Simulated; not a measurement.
# ZrBrF2: a trial structure relaxed, part 2 of 4

Where does this trial cell of ZrBrF2 go when cell and atoms are let free?

DFT PBE, scalar-relativistic, plane waves, PAW. The steps go on from the part before.

## (3) Rough relaxation on the coarse mesh

Contents of input.yaml:

```yaml
crystal:
  lattice:
    - [3.81934093, 0.0, 0.0]
    - [0.0, 3.81934093, 0.0]
    - [0.0, 0.0, 5.85602353]
  atoms:
    - { symbol: Zr, position: [0.0, 0.0, 0.0] }
    - { symbol: Br, position: [0.5, 0.5, 0.5] }
    - { symbol: F, position: [0.0, 0.5, 0.26921156] }
    - { symbol: F, position: [0.5, 0.0, 0.73078844] }
basis:
  ecutwfc: 420
kpoints:
  mp_grid: { grid: [4, 4, 4] }
hamiltonian:
  xc: pbe
scf:
  occupations: { method: gaussian, width: 0.1 }
  lower_state_search: "off"
output:
  forces: true
  stress: true
  eigenvalues: true
relax:
  adjacent_minimum: "off"
  f_tol: 0.04
  max_steps: 70
  cell: { stress_tol: 0.4 }
```

Launch:

```console
$ dft run input.yaml --threads 1 --pin off --max-ram 2560MiB --backend cpu --events-out ev --progress --plain --runs-dir out
```

The log of the run:

```text
Warning: RAYON_NUM_THREADS=1 ignored (pool sized by the plan → 1); use --threads N
Engine: dft, aarch64-unknown-linux-gnu
Pseudopotentials: kind: paw
Pseudopotential: Zr, paw, valence charge 12, recommended cutoff 420 eV (normal), Zr.paw
Pseudopotential: Br, paw, valence charge 7, recommended cutoff 420 eV (normal), Br.paw
Pseudopotential: F, paw, valence charge 7, recommended cutoff 420 eV (normal), F.paw
Functional definition: PBE
  parameter kappa = 0.804
  parameter beta = 0.06672455060314922
  exchange = pbe_x(kappa = kappa, mu = beta*pi^2/3)
  correlation = pbe_c(beta = beta)
Crystal: 4 atoms, lattice volume = 85.424 Å³
Basis set: ecut = 420 eV, 1667 PW (Γ), exchange–correlation on 54×54×80 points (8 copies of the dense FFT grid, shifted against one another)
Bands: 21, of which v1, the nominal top of the filled ones, is band 17 counted from 1 (16 counted from 0)
Symmetry: 8 space group operations
Space group: P-4m2 (ITA 115), of the structure as read, at distance tolerance 4.4e-5 Å
k-points: 18 of 64 (time reversal used)
Non-local potential: Zr, projectors of the file, l = 0: 3, l = 1: 2, l = 2: 2, l = 3: 2
Non-local potential: Br, projectors of the file, l = 0: 2, l = 1: 2, l = 2: 2
Non-local potential: F, projectors of the file, l = 0: 2, l = 1: 2, l = 2: 1
PAW form: soft (Blöchl's): semilocal exchange-correlation on the pseudo side does not see the compensation charge
PAW one-centre angular grid: Zr, 590 points (default); XC on 64 Gauss nodes
PAW one-centre angular grid: Br, 110 points (default); XC on 64 Gauss nodes
PAW one-centre angular grid: F, 110 points (default); XC on 64 Gauss nodes
Initial density: superposition of atomic densities (neutral atoms: chi_scale 0, normalization atom), corrected by the library's trained network
Initial wavefunctions: pseudopotential atomic-orbital guess
Functional: x = pbe(κ = 0.804, μ = 0.2195149727645171), c = pbe(β = 0.06672455060314922)
SCF iter   1: F=—  HF=-8580.668597 eV  |F-HF|=—  |Δ(HF+E_count)|=         —  Δρ=1.27e-2  dr2=3.29e-1  ethr=1.77e-3  ⟨swp⟩=5.4  Hψ=1677  notcnv=0
preconditioner: auto → LDOS  [metal: Δε(μ)=0.074 eV  Ē_g=5.997 eV  σ=0.100 eV  W_gap=0.39  n_scr=20 (ndim 8)  ℏωp=18.4 eV  f_vac=0.029  D(μ)=5.44/eV (n_scr^D=50)  β→1.0]
SCF iter   2: F=—  HF=-8580.665869 eV  |F-HF|=—  |Δ(HF+E_count)|=   2.73e-3  Δρ=1.57e-2  dr2=5.39e-1  ethr=9.97e-4  ⟨swp⟩=2.0  Hψ=587  notcnv=0
SCF iter   3: F=—  HF=-8580.637711 eV  |F-HF|=—  |Δ(HF+E_count)|=   2.82e-2  Δρ=3.99e-3  dr2=1.39e-2  ethr=9.97e-4  ⟨swp⟩=1.1  Hψ=380  notcnv=0
SCF iter   4: F=—  HF=-8580.637575 eV  |F-HF|=—  |Δ(HF+E_count)|=   1.36e-4  Δρ=2.97e-3  dr2=1.80e-2  ethr=4.22e-5  ⟨swp⟩=2.7  Hψ=655  notcnv=0
SCF iter   5: F=—  HF=-8580.636805 eV  |F-HF|=—  |Δ(HF+E_count)|=   7.70e-4  Δρ=1.86e-3  dr2=8.33e-3  ethr=4.22e-5  ⟨swp⟩=1.1  Hψ=379  notcnv=0
SCF iter   6: F=—  HF=-8580.636223 eV  |F-HF|=—  |Δ(HF+E_count)|=   5.81e-4  Δρ=5.18e-4  dr2=6.37e-4  ethr=2.52e-5  ⟨swp⟩=1.0  Hψ=378  notcnv=0
SCF iter   7: F=—  HF=-8580.636188 eV  |F-HF|=—  |Δ(HF+E_count)|=   3.56e-5  Δρ=1.04e-4  dr2=9.79e-6  ethr=1.93e-6  ⟨swp⟩=1.0  Hψ=386  notcnv=0
SCF iter   8: F=—  HF=-8580.636198 eV  |F-HF|=—  |Δ(HF+E_count)|=   9.96e-6  Δρ=2.81e-5  dr2=1.69e-6  ethr=2.97e-8  ⟨swp⟩=2.3  Hψ=622  notcnv=0
SCF iter   9: F=—  HF=-8580.636198 eV  |F-HF|=—  |Δ(HF+E_count)|=   5.61e-8  Δρ=8.67e-6  dr2=1.82e-7  ethr=5.13e-9  ⟨swp⟩=1.2  Hψ=404  notcnv=0
SCF iter  10: F=-8580.636198 eV  HF=-8580.636198 eV  |F-HF|=4.61e-9  |Δ(HF+E_count)|=   8.17e-9  Δρ=1.43e-6  dr2=5.29e-9  ethr=3.03e-10  ⟨swp⟩=4.1  Hψ=1264  notcnv=0
SCF 1 converged in 10 iterations: F = -8580.636198 eV  dr2 = 5.29e-9
relax step   1: F+E_penalty+E_count = -8580.63619763 eV  Δ(F+E_penalty+E_count) = +0.000e0 eV  max|allowed force component| = 4.298e0 eV/Å  Δτ_max = 0.0000 Å  P = -1.890 GPa  Ω = 85.424 Å³  (10 SCF iters, dr2 threshold 1.00e-7 eV, accepted)
Crystal: 4 atoms, lattice volume = 84.315 Å³
Basis set: ecut = 420 eV, 1651 PW (Γ), exchange–correlation on 54×54×80 points (8 copies of the dense FFT grid, shifted against one another)
Initial density: handed on by an earlier stage of this run
Initial wavefunctions: those handed on with the density
SCF iter   1: F=—  HF=-8582.817490 eV  |F-HF|=—  |Δ(HF+E_count)|=         —  Δρ=3.63e-2  dr2=2.30e0  ethr=3.10e-3  ⟨swp⟩=5.7  Hψ=1492  notcnv=0
preconditioner: auto → LDOS  [metal: Δε(μ)=0.054 eV  Ē_g=6.593 eV  σ=0.100 eV  W_gap=0.29  n_scr=20 (ndim 8)  ℏωp=18.5 eV  f_vac=0.031  D(μ)=5.27/eV (n_scr^D=50)  β→1.0]
SCF iter   2: F=—  HF=-8583.585504 eV  |F-HF|=—  |Δ(HF+E_count)|=   7.68e-1  Δρ=9.51e-2  dr2=2.76e1  ethr=3.10e-3  ⟨swp⟩=2.2  Hψ=796  notcnv=0  defer=2  recentre
SCF iter   3: F=—  HF=-8582.549494 eV  |F-HF|=—  |Δ(HF+E_count)|=    1.04e0  Δρ=2.18e-2  dr2=1.24e0  ethr=3.10e-3  ⟨swp⟩=2.0  Hψ=791  notcnv=0
SCF iter   4: F=—  HF=-8582.379826 eV  |F-HF|=—  |Δ(HF+E_count)|=   1.70e-1  Δρ=1.02e-2  dr2=3.75e-1  ethr=3.10e-3  ⟨swp⟩=1.1  Hψ=523  notcnv=0
SCF iter   5: F=—  HF=-8582.339973 eV  |F-HF|=—  |Δ(HF+E_count)|=   3.99e-2  Δρ=5.88e-3  dr2=1.09e-1  ethr=1.14e-3  ⟨swp⟩=1.0  Hψ=378  notcnv=0
SCF iter   6: F=—  HF=-8582.331176 eV  |F-HF|=—  |Δ(HF+E_count)|=   8.80e-3  Δρ=3.78e-3  dr2=4.42e-2  ethr=3.32e-4  ⟨swp⟩=1.0  Hψ=402  notcnv=0
SCF iter   7: F=—  HF=-8582.326936 eV  |F-HF|=—  |Δ(HF+E_count)|=   4.24e-3  Δρ=1.59e-3  dr2=7.66e-3  ethr=1.34e-4  ⟨swp⟩=1.8  Hψ=437  notcnv=0
SCF iter   8: F=—  HF=-8582.326319 eV  |F-HF|=—  |Δ(HF+E_count)|=   6.17e-4  Δρ=5.16e-4  dr2=2.17e-4  ethr=2.32e-5  ⟨swp⟩=1.2  Hψ=469  notcnv=0
SCF iter   9: F=—  HF=-8582.326257 eV  |F-HF|=—  |Δ(HF+E_count)|=   6.19e-5  Δρ=2.90e-4  dr2=1.02e-4  ethr=6.56e-7  ⟨swp⟩=2.1  Hψ=539  notcnv=0
SCF iter  10: F=—  HF=-8582.326249 eV  |F-HF|=—  |Δ(HF+E_count)|=   7.73e-6  Δρ=6.97e-5  dr2=9.06e-6  ethr=3.09e-7  ⟨swp⟩=1.8  Hψ=418  notcnv=0
SCF iter  11: F=—  HF=-8582.326249 eV  |F-HF|=—  |Δ(HF+E_count)|=   3.70e-7  Δρ=1.96e-5  dr2=4.47e-7  ethr=2.75e-8  ⟨swp⟩=2.1  Hψ=525  notcnv=0
SCF iter  12: F=-8582.326249 eV  HF=-8582.326249 eV  |F-HF|=3.10e-8  |Δ(HF+E_count)|=   9.70e-9  Δρ=6.06e-6  dr2=4.26e-8  ethr=1.21e-9  ⟨swp⟩=4.1  Hψ=1249  notcnv=0
SCF 2 converged in 12 iterations: F = -8582.326249 eV  dr2 = 4.26e-8
relax step   2: F+E_penalty+E_count = -8582.32624908 eV  Δ(F+E_penalty+E_count) = -1.690e0 eV  max|allowed force component| = 4.100e0 eV/Å  Δτ_max = 0.1970 Å  P = -2.406 GPa  Ω = 84.315 Å³  energy of the carried Pulay correction = +2.012e-3 eV  (12 SCF iters, dr2 threshold 4.00e-7 eV, accepted)
Crystal: 4 atoms, lattice volume = 83.275 Å³
Basis set: ecut = 420 eV, 1611 PW (Γ), exchange–correlation on 54×54×80 points (8 copies of the dense FFT grid, shifted against one another)
SCF iter   1: F=—  HF=-8584.063009 eV  |F-HF|=—  |Δ(HF+E_count)|=         —  Δρ=3.10e-2  dr2=1.12e0  ethr=3.10e-3  ⟨swp⟩=5.8  Hψ=1508  notcnv=0
preconditioner: auto → LDOS  [metal: Δε(μ)=0.006 eV  Ē_g=6.976 eV  σ=0.100 eV  W_gap=0.03  n_scr=20 (ndim 8)  ℏωp=18.6 eV  f_vac=0.031  D(μ)=9.47/eV (n_scr^D=124)  β→1.0]
SCF iter   2: F=—  HF=-8583.852983 eV  |F-HF|=—  |Δ(HF+E_count)|=   2.10e-1  Δρ=2.86e-2  dr2=4.40e-1  ethr=3.10e-3  ⟨swp⟩=2.0  Hψ=774  notcnv=0
SCF iter   3: F=—  HF=-8583.807897 eV  |F-HF|=—  |Δ(HF+E_count)|=   4.51e-2  Δρ=1.19e-2  dr2=1.02e-1  ethr=1.33e-3  ⟨swp⟩=2.3  Hψ=856  notcnv=0
SCF iter   4: F=—  HF=-8583.790830 eV  |F-HF|=—  |Δ(HF+E_count)|=   1.71e-2  Δρ=2.63e-3  dr2=9.23e-3  ethr=3.10e-4  ⟨swp⟩=1.0  Hψ=378  notcnv=0
SCF iter   5: F=—  HF=-8583.790935 eV  |F-HF|=—  |Δ(HF+E_count)|=   1.04e-4  Δρ=6.41e-4  dr2=3.30e-4  ethr=2.80e-5  ⟨swp⟩=2.4  Hψ=541  notcnv=0
SCF iter   6: F=—  HF=-8583.791195 eV  |F-HF|=—  |Δ(HF+E_count)|=   2.61e-4  Δρ=2.17e-4  dr2=3.92e-5  ethr=1.00e-6  ⟨swp⟩=2.0  Hψ=573  notcnv=0
SCF iter   7: F=—  HF=-8583.791211 eV  |F-HF|=—  |Δ(HF+E_count)|=   1.53e-5  Δρ=6.23e-5  dr2=4.07e-6  ethr=1.19e-7  ⟨swp⟩=2.2  Hψ=597  notcnv=0
SCF iter   8: F=-8583.791212 eV  HF=-8583.791212 eV  |F-HF|=9.73e-9  |Δ(HF+E_count)|=   1.06e-6  Δρ=1.15e-5  dr2=8.86e-8  ethr=1.21e-9  ⟨swp⟩=3.7  Hψ=1759  notcnv=0
SCF 3 converged in 8 iterations: F = -8583.791212 eV  dr2 = 8.86e-8
relax step   3: F+E_penalty+E_count = -8583.79121160 eV  Δ(F+E_penalty+E_count) = -1.465e0 eV  max|allowed force component| = 3.450e0 eV/Å  Δτ_max = 0.1950 Å  P = -1.487 GPa  Ω = 83.275 Å³  energy of the carried Pulay correction = +3.922e-3 eV  (8 SCF iters, dr2 threshold 4.00e-7 eV, accepted)
[... from here on, the SCF cycles and remarks between the steps are left out ...]
relax step   4: F+E_penalty+E_count = -8585.03013359 eV  Δ(F+E_penalty+E_count) = -1.239e0 eV  max|allowed force component| = 2.726e0 eV/Å  Δτ_max = 0.1962 Å  P = +0.055 GPa  Ω = 82.901 Å³  energy of the carried Pulay correction = +4.614e-3 eV  (9 SCF iters, dr2 threshold 4.00e-7 eV, accepted)
relax step   5: F+E_penalty+E_count = -8585.84808186 eV  Δ(F+E_penalty+E_count) = -8.179e-1 eV  max|allowed force component| = 1.388e0 eV/Å  Δτ_max = 0.1994 Å  P = +1.888 GPa  Ω = 83.705 Å³  energy of the carried Pulay correction = +3.128e-3 eV  (9 SCF iters, dr2 threshold 4.00e-7 eV, accepted)
relax step   6: F+E_penalty+E_count = -8586.39858865 eV  Δ(F+E_penalty+E_count) = -5.505e-1 eV  max|allowed force component| = 1.114e0 eV/Å  Δτ_max = 0.1949 Å  P = -2.226 GPa  Ω = 89.501 Å³  energy of the carried Pulay correction = -7.175e-3 eV  (9 SCF iters, dr2 threshold 4.00e-7 eV, accepted)
relax step   7: F+E_penalty+E_count = -8586.72265617 eV  Δ(F+E_penalty+E_count) = -3.241e-1 eV  max|allowed force component| = 4.167e-1 eV/Å  Δτ_max = 0.1949 Å  P = -0.583 GPa  Ω = 87.655 Å³  energy of the carried Pulay correction = -3.969e-3 eV  (8 SCF iters, dr2 threshold 4.00e-7 eV, accepted)
relax step   8: F+E_penalty+E_count = -8586.85434452 eV  Δ(F+E_penalty+E_count) = -1.317e-1 eV  max|allowed force component| = 3.291e-1 eV/Å  Δτ_max = 0.1326 Å  P = -1.449 GPa  Ω = 85.458 Å³  energy of the carried Pulay correction = -6.102e-5 eV  (7 SCF iters, dr2 threshold 4.00e-7 eV, accepted)
relax step   9: F+E_penalty+E_count = -8586.96706413 eV  Δ(F+E_penalty+E_count) = -1.127e-1 eV  max|allowed force component| = 2.716e-1 eV/Å  Δτ_max = 0.1467 Å  P = -0.722 GPa  Ω = 81.279 Å³  energy of the carried Pulay correction = +7.655e-3 eV  (7 SCF iters, dr2 threshold 4.00e-7 eV, accepted)
relax step  10: F+E_penalty+E_count = -8586.99757233 eV  Δ(F+E_penalty+E_count) = -3.051e-2 eV  max|allowed force component| = 5.088e-2 eV/Å  Δτ_max = 0.1397 Å  P = +0.370 GPa  Ω = 80.451 Å³  energy of the carried Pulay correction = +9.229e-3 eV  (7 SCF iters, dr2 threshold 4.00e-7 eV, accepted)
relax step  11: F+E_penalty+E_count = -8586.99878520 eV  Δ(F+E_penalty+E_count) = -1.213e-3 eV  max|allowed force component| = 1.033e-3 eV/Å  Δτ_max = 0.0203 Å  P = +0.189 GPa  Ω = 80.921 Å³  energy of the carried Pulay correction = +8.333e-3 eV  (6 SCF iters, dr2 threshold 4.00e-7 eV, accepted)
relax step  12: F+E_penalty+E_count = -8587.03014148 eV  Δ(F+E_penalty+E_count) = -3.136e-2 eV  max|allowed force component| = 1.017e-3 eV/Å  Δτ_max = 0.0000 Å  P = +0.737 GPa  Ω = 80.921 Å³  stress off target by 9.99e-1 GPa  SCF on the basis re-selected at this cell (its energy is not comparable with the rows above)  (6 SCF iters)
relax step  13: F+E_penalty+E_count = -8587.02754307 eV  Δ(F+E_penalty+E_count) = +2.598e-3 eV  max|allowed force component| = 1.640e-2 eV/Å  Δτ_max = 0.0066 Å  P = -0.747 GPa  Ω = 82.142 Å³  energy of the carried Pulay correction = -2.181e-3 eV  (7 SCF iters, dr2 threshold 4.00e-7 eV, rejected (line search))
relax step  14: F+E_penalty+E_count = -8587.03056032 eV  Δ(F+E_penalty+E_count) = -4.188e-4 eV  max|allowed force component| = 4.577e-5 eV/Å  Δτ_max = 0.0004 Å  P = +0.027 GPa  Ω = 81.610 Å³  energy of the carried Pulay correction = -1.261e-3 eV  (8 SCF iters, accepted)
iter 1 solved again at ethr=1.55e-7 eV; its pass at ethr=3.10e-3 eV (dr2=5.13e-5 eV) is discarded
SCF iter   1: F=—  HF=-8587.032867 eV  |F-HF|=—  |Δ(HF+E_count)|=         —  Δρ=8.52e-5  dr2=9.79e-7  ethr=1.55e-7  ⟨swp⟩=3.7  Hψ=2874  notcnv=0
preconditioner: auto → Kerker (q_TF=auto, 2.346 Å⁻¹)  [metal: Δε(μ)=0.054 eV  Ē_g=8.159 eV  σ=0.100 eV  W_gap=0.29  n_scr=18 (ndim 8)  ℏωp=18.8 eV  f_vac=0.004  D(μ)=6.68/eV (n_scr^D=80)]
SCF iter   2: F=—  HF=-8587.032041 eV  |F-HF|=—  |Δ(HF+E_count)|=   8.25e-4  Δρ=3.98e-5  dr2=3.91e-7  ethr=2.97e-9  ⟨swp⟩=2.2  Hψ=683  notcnv=0
SCF iter   3: F=—  HF=-8587.032045 eV  |F-HF|=—  |Δ(HF+E_count)|=   3.53e-6  Δρ=2.21e-5  dr2=6.15e-8  ethr=1.19e-9  ⟨swp⟩=2.2  Hψ=470  notcnv=0
SCF iter   4: F=-8587.032047 eV  HF=-8587.032047 eV  |F-HF|=1.61e-9  |Δ(HF+E_count)|=   1.70e-6  Δρ=2.03e-6  dr2=1.46e-9  ethr=7.76e-12  ⟨swp⟩=4.6  Hψ=1936  notcnv=0
SCF 15 converged in 4 iterations: F = -8587.032047 eV  dr2 = 1.46e-9
relax step  15: F+E_penalty+E_count = -8587.03204657 eV  Δ(F+E_penalty+E_count) = -1.486e-3 eV  max|allowed force component| = 4.574e-5 eV/Å  Δτ_max = 0.0000 Å  P = +0.062 GPa  Ω = 81.610 Å³  stress off target by 6.79e-2 GPa  SCF on the basis re-selected at this cell (its energy is not comparable with the rows above)  (4 SCF iters)
basis re-selected at this cell: Δ(F+E_penalty+E_count) = -1.486e-3 eV, ΔP = +0.035 GPa vs the last step (what re-selecting the basis moved, of the pressure what is left beyond the Pulay correction that the steps carried, after the strain that the cell walked since its last selection, with what the two solves' SCF thresholds leave and, on support functions, any second-order correction that the steps lacked; it is no measure of the basis error at this ecutwfc). This SCF's stress stands 6.79e-2 GPa from its target on what of the cell is left free (relax.cell.stress_tol is 4.00e-1 GPa) and its largest allowed force component is 4.57e-5 eV/Å (relax.f_tol is 4.00e-2 eV/Å): within both
SCF converged after 4 iterations
Free energy (F): -8587.032047 eV
Harris-Foulkes:  -8587.032047 eV  (|F-HF|=1.61e-9)
Internal energy: -8586.998642 eV  (E = F + TS)
E sigma→0 (E₀):  -8587.015344 eV
Entropy (-TS):   -0.033405 eV (-8.351 meV/atom)
Fermi energy:    6.894673 eV
--- Per-component energies (eV) ---
  E_band       = -298.491048
  E_kinetic    = 875.476265
  E_local      = -2745.542991  (includes V_loc(G=0)·N_el)
  E_nonlocal   = 295.676226
  E_hartree    = 997.418241
  E_xc         = -583.203198
  E_vxc        = -495.593563  (∫ρ·V_xc dr)
  E_paw        = -5601.299730  (= ΣΔE_a)
  E_vpaw       = -223.347487  (= ΣTr[D̂ρ^β])
  E_aug_tail   = 0.004184  (compensation charges beyond the density's cutoff)
  E_ewald      = -1825.527639
  E_smearing   = -0.033405  (= −TS)
  E_closure    = -0.000000  (closes the sum)
  Σ components = -8587.032047   (vs F -8587.032047, Δ=0.00e0)
--- Forces (eV/Å), atoms counted from 1 ---
  atom   1  Zr     0.00000000     0.00000000     0.00000000
  atom   2  Br    -0.00000000    -0.00000000     0.00000000
  atom   3  F     -0.00000000     0.00000000    -0.00004574
  atom   4  F      0.00000000    -0.00000000     0.00004574
  max |Σ_I F_I| component: 2.13e-21 eV/Å
--- Stress (GPa, compression-positive) ---
        0.067885      -0.000000       0.000000
       -0.000000       0.067885       0.000000
        0.000000       0.000000       0.049630
  P = ⅓ Tr σ = 0.0618 GPa (0.618 kbar)
--- Band table (eV; the first three rows and the last of 18) ---
  k-point 0: bands = ["-44.7193", "-22.8656", "-22.8656", "-22.5608", "-19.5299", "-19.4994", "-7.6878", "-0.8405", "-0.8405", "-0.7539", "-0.2507", "-0.2507", "-0.2067", "4.7274", "4.8389", "4.8389", "5.9028", "6.8246", "6.8246", "6.8256", "9.4453"]
  k-point 1: bands = ["-44.7193", "-22.8655", "-22.8655", "-22.5627", "-19.5287", "-19.4991", "-7.7063", "-0.8323", "-0.8323", "-0.6049", "-0.2404", "-0.2404", "-0.2234", "4.1235", "4.6304", "4.6304", "6.5608", "6.8358", "7.0511", "7.0511", "9.4646"]
  k-point 2: bands = ["-44.7193", "-22.8654", "-22.8654", "-22.5646", "-19.5274", "-19.4989", "-7.7245", "-0.8243", "-0.8243", "-0.4388", "-0.2397", "-0.2296", "-0.2296", "3.6496", "4.4543", "4.4543", "6.8461", "7.2440", "7.2440", "7.4257", "9.4526"]
  k-point 17: bands = ["-44.7070", "-23.6409", "-23.6409", "-22.5504", "-18.0771", "-18.0771", "-7.4778", "-3.2273", "-2.8162", "-1.9976", "-1.0031", "-1.0031", "0.3718", "4.0859", "4.0859", "4.7797", "7.5857", "8.3435", "8.3435", "9.1126", "9.3971"]
--- Relaxed structure (13 steps of the walk, 12 accepted, 2 SCFs on fresh bases) ---
  F+E_penalty+E_count = -8587.03204657 eV   max|allowed force component| = 4.574e-5 eV/Å   (the final SCF, on the basis selected at the relaxed cell)
  cell:  # Å, volume = 81.6096 Å³
    - [4.1119248927672984, -4.561739466779941e-33, 4.2995643168418064e-17]
    - [-4.2276990481598996e-33, 4.1119248927672984, 7.245480212861075e-33]
    - [6.592328433003746e-17, 1.1109168673419229e-32, 4.826704360602393]
  atoms:
    - { symbol: Zr, position: [1.141512106803884e-32, 2.0327866065392193e-33, -6.577603162012008e-34] }
    - { symbol: Br, position: [0.5, 0.5, 0.5] }
    - { symbol: F, position: [1.1456542605781073e-17, 0.5, 2.947316637987973e-6] }
    - { symbol: F, position: [0.5, -8.540855354606644e-34, 0.9999970526833619] }
```

Run time: 99 s. Hardware: 1 thread of Arm Neoverse N1, shared host; peak memory 0.36 GiB.

The steps of the relaxation:

```csv
step,energy from step 1 (eV/cell),largest force component (eV/Å),pressure (GPa),volume (Å³)
1,0.0000,4.2983,-1.89,85.42
2,-1.6901,4.0998,-2.41,84.31
3,-3.1550,3.4502,-1.49,83.27
4,-4.3939,2.7256,0.06,82.90
5,-5.2119,1.3881,1.89,83.71
6,-5.7624,1.1138,-2.23,89.50
7,-6.0865,0.4167,-0.58,87.66
8,-6.2181,0.3291,-1.45,85.46
9,-6.3309,0.2716,-0.72,81.28
10,-6.3614,0.0509,0.37,80.45
11,-6.3626,0.0010,0.19,80.92
12,-6.3939,0.0010,0.74,80.92
13,-6.3913,0.0164,-0.75,82.14
14,-6.3944,0.0000,0.03,81.61
15,-6.3958,0.0000,0.06,81.61
```

Step 1 is the start. Steps 12, 15 each repeat the geometry before them on a plane-wave basis chosen anew, so the energy can jump there without any move. Step 13 was tried and not accepted.

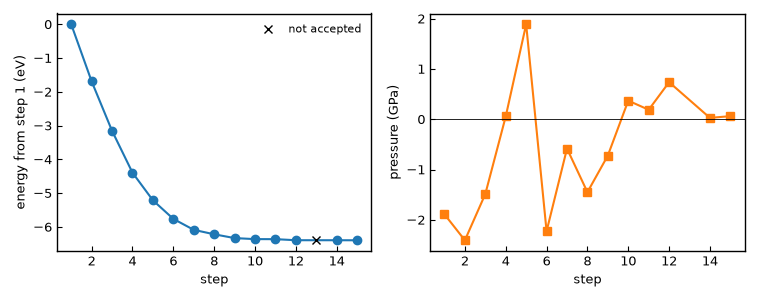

Energy and pressure along the relaxation.

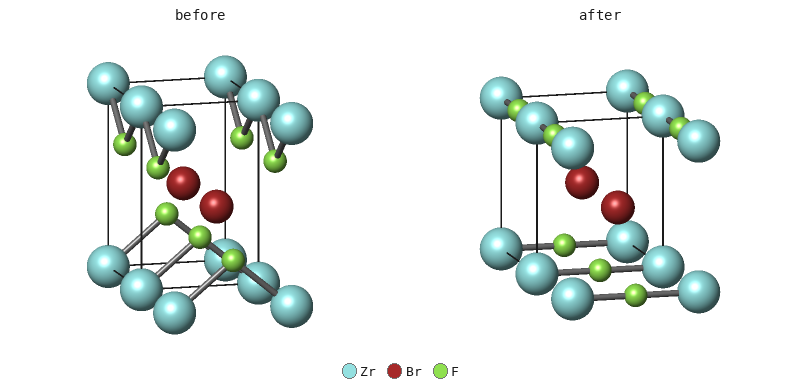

The structure before (left) and after (right) the relaxation, drawn at the same scale.

|  | before | after | change |
| --- | --- | --- | --- |
| a (Å) | 3.819 | 4.112 | +7.7 % |
| b (Å) | 3.819 | 4.112 | +7.7 % |
| c (Å) | 5.856 | 4.827 | -17.6 % |
| volume (Å³/atom) | 21.36 | 20.40 | -4.5 % |
| shortest distance (Å) | 2.340 | 2.056 | -12.1 % |
| space group (0.01 Å) | P-4m2 | P4/mmm | changed |

## (4) Spin check on a coarse mesh

Contents of input.yaml:

```yaml
crystal:
  lattice:
    - [4.1119248928, 0.0, 0.0]
    - [0.0, 4.1119248928, 0.0]
    - [0.0, 0.0, 4.8267043606]
  atoms:
    - { symbol: Zr, position: [0.0, 0.0, 0.0], spin: 1.0 }
    - { symbol: Br, position: [0.5, 0.5, 0.5] }
    - { symbol: F, position: [0.0, 0.5, 0.0] }
    - { symbol: F, position: [0.5, 0.0, 0.0] }
basis:
  ecutwfc: 420
kpoints:
  mp_grid: { grid: [4, 4, 4] }
hamiltonian:
  xc: pbe
scf:
  occupations: { method: gaussian, width: 0.1 }
  lower_state_search: "off"
output:
  forces: true
  stress: true
  eigenvalues: true
  populations: true
magnetization:
  spin_polarized: true
```

Launch:

```console
$ dft run input.yaml --threads 1 --pin off --max-ram 2560MiB --backend cpu --events-out ev --progress --plain --runs-dir out
```

The log of the run (excerpt; [...] marks lines left out):

```text
[...]
SCF converged after 17 iterations
Magnetization: 0.9731 μB (16.9866 up, 16.0134 down)
Absolute magnetization: 1.0215 μB (∫|ρ↑−ρ↓|, with the PAW one-centre terms)
Spin contamination: 0.0073 ħ² per cell (⟨S²⟩ above its minimum at these occupations)
[...]
        0.000000       0.500856       0.000000
       -0.000000       0.000000       0.745328
  P = ⅓ Tr σ = 0.5823 GPa (5.823 kbar)
--- Band table (eV; the first three rows and the last of 36) ---
[... band rows left out ...]
[...]
--- Löwdin populations: 4 sites ---
  site symbol       q [e]    m [muB]
     0     Zr     10.6289     0.9786
     1     Br      7.5197     0.0069
     2      F      7.3747    -0.0114
     3      F      7.3747    -0.0114
  spilling = 0.003089 (of n_electrons = 33.000000)
```

Run time: 14 s. Hardware: 1 thread of Arm Neoverse N1, shared host; peak memory 0.36 GiB.

By site:

| atom | moment in the atom's sphere (μB) | Löwdin electrons |
| --- | --- | --- |
| Zr1 | 0.35 | 10.63 |
| Br2 | 0.01 | 7.52 |
| F3 | -0.01 | 7.37 |
| F4 | -0.01 | 7.37 |

The same cell is solved with trial moments on Zr. The largest site moment that stays is 0.35 μB and the cell's total 0.97 μB. The workflow keeps spin only above 0.25 μB on a site, so spin is kept from here on.

[end of part 2 of 4]
